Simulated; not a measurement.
# SnO₂: electron bands

Cassiterite (SnO₂) (space group P4₂/mnm, No. 136), a = 4.738 Å and c = 3.187 Å. The plot shows bands computed with LDA (a plane-wave cutoff of 420 eV and 8 × 8 × 11 k-points). Dots are the computed points. Zero is the top of the valence band.

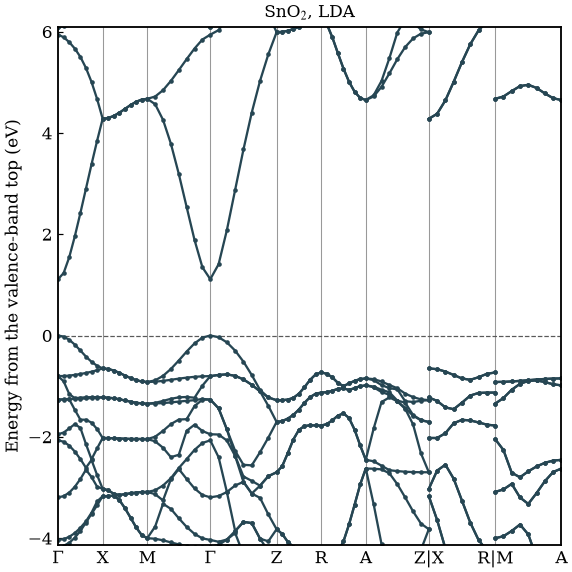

## Read from the plot

1. Where on the path does the valence band peak?
2. Where is the bottom of the conduction band?
3. Is the gap on this path direct, and how large is it?

## Answers

1. At Γ.
2. At Γ.
3. Direct, 1.11 eV.

Gaps from LDA tend to fall short of measured ones, often by a third or more. No spin–orbit coupling is included, which for Sn changes the bands noticeably.

Run times and hardware (LDA, SnO2, 6 atoms, k-mesh 8×8×11, cutoff 420 eV), all on 4 threads of Arm Neoverse V1, shared host:

| run | dense mesh | wall time |
| --- | --- | --- |
| SCF | – | 3.6 s |
| SCF, dense-mesh levels and bands, from a saved state | 10×10×14 | 6.8 s |
